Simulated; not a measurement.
# Magnetic order in a calculation of EuZn₂Si₂

EuZn₂Si₂, tetragonal, space group I4/mmm (No. 139). Collinear spins, LDA. Red arrows stand for moments up, blue ones for moments down; the arrows' direction in space is only a way to draw them. Other atoms are drawn small. Thin lines mark a cell that repeats in the calculation.

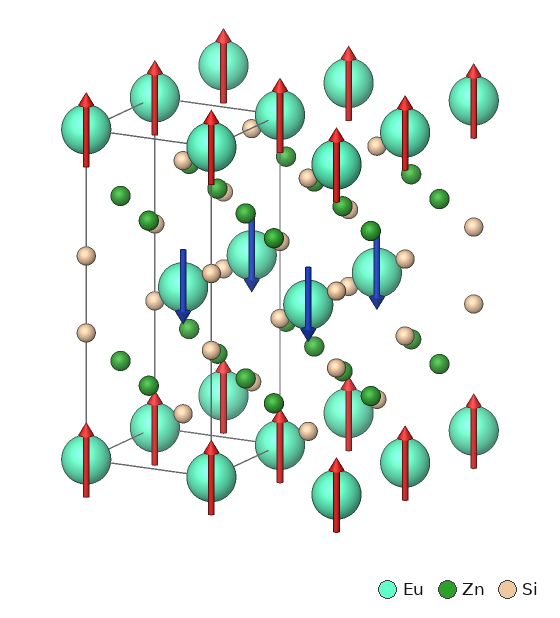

The Eu atoms carry 6.71 μB each, as the program attributes them to the atoms. Counted once each, as many moments point up as down, so the order is antiferromagnetic; the picture shows some atoms more than once. Seen from any one Eu atom, all four Eu at 4.24 Å are parallel; all eight Eu at 5.89 Å are antiparallel; all four Eu at 6.00 Å are parallel. One run doesn't tell whether another order has a lower energy.

Cost of the run (SCF, LDA, spin-polarised, EuZn2Si2, 10 atoms, k-mesh 6×12×12, cutoff 420 eV): 50 s of wall time on 4 threads of Arm Neoverse V2, shared host.
